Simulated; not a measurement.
**Single-point calculation, with input and output: Al**

Al (P-1, 5 atoms in the cell), computed with DFT PBE, scalar-relativistic, plane waves, PAW, no spin polarisation.

The structure derives from an entry of the Crystallography Open Database. It belongs to a series of runs on one base structure; here: band edges of the strained film's bulk. Figures and captions count atoms from 1; the log counts them from 0 in places.

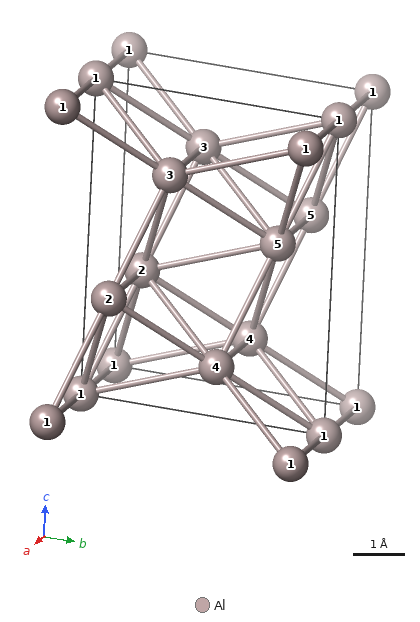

Fig. 1: The structure as given in the input (ball-and-stick view of the reduced cell, repeated 2 × 1 × 1, seen slightly off an axis; atoms are numbered from 1 in the order of the input). Near neighbours in the crystal (not all of them lie inside the picture): Al has 12 Al at 2.77 to 2.87 Å.

Summary

| quantity | value |
| --- | --- |
| outcome | converged |
| space group (tolerance 0.01 Å) | P-1 (2) |
| electrons treated | 15 |
| free energy | −2687.4635 eV |
| Fermi energy | 8.312 eV |
| gap on the k-point mesh | none (metallic) |
| pressure | 3.18 GPa |
| largest force (length of the vector) | under 0.001 eV/Å |
| hardware | 4 threads of Intel Xeon @ 2.70GHz, 189 GiB of memory available, shared host |
| wall time | 5.7 s (CPU time 20 s) |
| peak memory | 0.59 GiB |

The input
```yaml
crystal:
  lattice:
    - [6.1938651559, -2.94435e-05, 0.0085187639]
    - [-2.94435e-05, 6.1937230306, 0.0428154059]
    - [-1.8552727037, -0.604868962, 2.0674662191]
  atoms:
    - { symbol: Al, position: [0.0, 0.0, 0.0] }
    - { symbol: Al, position: [0.2, 0.4, 0.0] }
    - { symbol: Al, position: [0.4, 0.8, 0.0] }
    - { symbol: Al, position: [0.6, 0.2, 0.0] }
    - { symbol: Al, position: [0.8, 0.6, 0.0] }
basis:
  ecutwfc: 420
kpoints:
  mp_grid: { grid: [6, 6, 16] }
hamiltonian:
  xc: pbe
scf:
  occupations: { method: gaussian, width: 0.1 }
output:
  forces: true
  stress: true
  eigenvalues: true
```

Run as:
```bash
dft run input.yaml --threads 4 --pin off --max-ram 10240MiB --backend cpu --events-out ev --progress --plain --runs-dir out
```

Log
```
Engine: dft, x86_64-unknown-linux-gnu
Pseudopotentials: kind: paw
Pseudopotential: Al, paw, valence charge 3, recommended cutoff 420 eV (normal), Al.paw
Functional definition: PBE
  parameter kappa = 0.804
  parameter beta = 0.06672455060314922
  exchange = pbe_x(kappa = kappa, mu = beta*pi^2/3)
  correlation = pbe_c(beta = beta)
Crystal: 5 atoms, lattice volume = 79.573 Å³
Basis set: ecut = 420 eV, 1563 PW (Γ), exchange–correlation on 90×90×40 points (8 copies of the dense FFT grid, shifted against one another)
Bands: 13, of which v1, the nominal top of the filled ones, is band 8 counted from 1 (7 counted from 0)
Symmetry: 10 space group operations
Space group: P-1 (ITA 2), of the structure as read, at distance tolerance 4.3e-5 Å
k-points: 292 of 576
Non-local potential: Al, projectors of the file, l = 0: 2, l = 1: 2, l = 2: 1
PAW form: soft (Blöchl's): semilocal exchange-correlation on the pseudo side does not see the compensation charge
PAW one-centre angular grid: Al, 110 points (default); XC on 64 Gauss nodes
Initial density: superposition of atomic densities (neutral atoms: chi_scale 0, normalization atom), corrected by the library's trained network
Initial wavefunctions: pseudopotential atomic-orbital guess
Functional: x = pbe(κ = 0.804, μ = 0.2195149727645171), c = pbe(β = 0.06672455060314922)
SCF iter   1: F=—  HF=-2687.463237 eV  |F-HF|=—  |Δ(HF+E_count)|=         —  Δρ=5.59e-4  dr2=1.06e-4  ethr=1.77e-3  ⟨swp⟩=6.9  Hψ=27801  notcnv=0
preconditioner: auto → none  [metal: Δε(μ)=0.011 eV  Ē_g=7.323 eV  σ=0.100 eV  W_gap=0.06  n_scr=8 (ndim 8)  ℏωp=16.1 eV  f_vac=0.000  D(μ)=1.55/eV (n_scr^D=8)  sad-step TF]
SCF iter   2: F=—  HF=-2687.463495 eV  |F-HF|=—  |Δ(HF+E_count)|=   2.58e-4  Δρ=3.23e-4  dr2=3.83e-5  ethr=7.08e-7  ⟨swp⟩=2.0  Hψ=7868  notcnv=0
SCF iter   3: F=—  HF=-2687.463457 eV  |F-HF|=—  |Δ(HF+E_count)|=   3.80e-5  Δρ=4.77e-5  dr2=1.74e-6  ethr=2.55e-7  ⟨swp⟩=1.8  Hψ=5281  notcnv=0
SCF iter   4: F=—  HF=-2687.463456 eV  |F-HF|=—  |Δ(HF+E_count)|=   3.40e-7  Δρ=2.08e-5  dr2=3.32e-7  ethr=1.16e-8  ⟨swp⟩=1.0  Hψ=3523  notcnv=0
iter 5 did not close the SCF: its close was put off for the readings that it lacked (scf_convergence_deferred on its scf_iter line)
SCF iter   5: F=-2687.463456 eV  HF=-2687.463456 eV  |F-HF|=1.57e-9  |Δ(HF+E_count)|=   3.70e-8  Δρ=2.70e-6  dr2=5.98e-9  ethr=2.21e-9  ⟨swp⟩=1.0  Hψ=3523  notcnv=0
SCF iter   6: F=-2687.463456 eV  HF=-2687.463456 eV  |F-HF|=1.24e-10  |Δ(HF+E_count)|=   1.22e-9  Δρ=7.78e-7  dr2=4.92e-10  ethr=3.99e-11  ⟨swp⟩=3.9  Hψ=15222  notcnv=0
the search or the solves at the SCF's close seem to have found levels that the self-consistency loop had missed (the run counts 1). By its estimate they hold under 1e-12 electrons; where the run keeps them, the occupations were computed again with them
SCF 1 converged in 6 iterations: F = -2687.463456 eV  dr2 = 4.92e-10
  greatest PAW one-centre occupation: 0.447 electrons in one spin orbital (limit 2), on the Al atom at site 4 (counted from 0), in its partial waves of l = 0
```

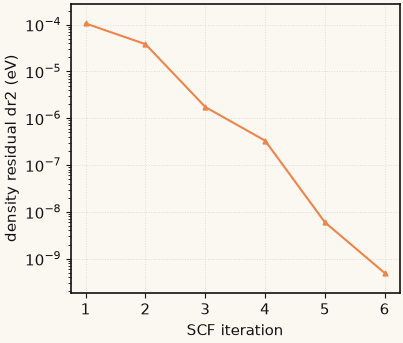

Fig. 2: Convergence of the self-consistent field: density residual dr2 against the SCF iteration. The residual falls at every step.

```
SCF converged after 6 iterations
Free energy (F): -2687.463456 eV
Harris-Foulkes:  -2687.463456 eV  (|F-HF|=1.24e-10)
Internal energy: -2687.455710 eV  (E = F + TS)
E sigma→0 (E₀):  -2687.459583 eV
Entropy (-TS):   -0.007746 eV (-1.549 meV/atom)
Fermi energy:    8.312478 eV
--- Per-component energies (eV) ---
  E_band       = 57.035748
  E_kinetic    = 116.630634
  E_local      = 52.246365  (includes V_loc(G=0)·N_el)
  E_nonlocal   = 51.989791
  E_hartree    = 0.551103
  E_xc         = -199.858022
  E_vxc        = -146.347244  (∫ρ·V_xc dr)
  E_paw        = -2337.020237  (= ΣΔE_a)
  E_vpaw       = -18.586013  (= ΣTr[D̂ρ^β])
  E_aug_tail   = -0.000011  (compensation charges beyond the density's cutoff)
  E_ewald      = -371.995333
  E_smearing   = -0.007746  (= −TS)
  E_closure    = 0.000000  (closes the sum)
  Σ components = -2687.463456   (vs F -2687.463456, Δ=0.00e0)
--- Forces (eV/Å), atoms counted from 1 ---
  atom   1  Al     0.00000000    -0.00000000     0.00000000
  atom   2  Al     0.00000000     0.00000000     0.00000000
  atom   3  Al     0.00000000     0.00000000     0.00000000
  atom   4  Al     0.00000000    -0.00000000     0.00000000
  atom   5  Al    -0.00000000     0.00000000     0.00000000
  max |Σ_I F_I| component: 1.30e-25 eV/Å
--- Stress (GPa, compression-positive) ---
        4.475851       0.131062       0.001579
        0.131062       5.062066       0.029689
        0.001579       0.029689      -0.006278
  P = ⅓ Tr σ = 3.1772 GPa (31.772 kbar)
--- Band table (eV; the first three rows and the last of 292) ---
  k-point 0: bands = ["-3.0532", "1.0514", "1.0514", "3.7006", "3.7006", "5.8019", "5.8019", "9.4349", "9.4349", "13.0171", "13.0171", "15.6408", "15.6408"]
  k-point 1: bands = ["-2.9189", "0.7835", "1.5790", "2.6063", "4.8836", "5.2638", "6.7422", "7.9997", "11.0503", "12.3526", "13.8691", "13.9383", "14.0977"]
  k-point 2: bands = ["-2.5168", "0.7767", "1.7574", "2.3629", "4.6182", "6.6450", "6.7957", "7.9314", "11.4441", "11.6360", "12.3247", "13.2842", "14.2466"]
  k-point 291: bands = ["1.9344", "1.9344", "4.1202", "4.1202", "5.6111", "6.5737", "6.5737", "7.1118", "7.6475", "7.6475", "10.8558", "10.8558", "13.3657"]
```

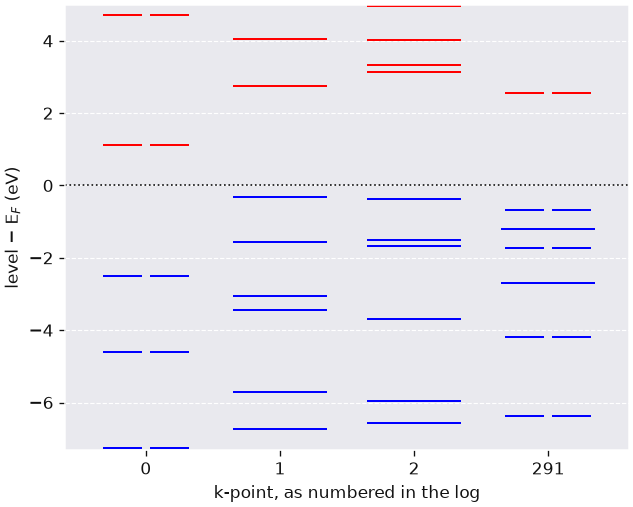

Fig. 3: Kohn–Sham levels near the Fermi level (dotted) at the few k-points that the log prints; levels within 0.02 eV of each other stand side by side. The system is metallic on the full mesh.
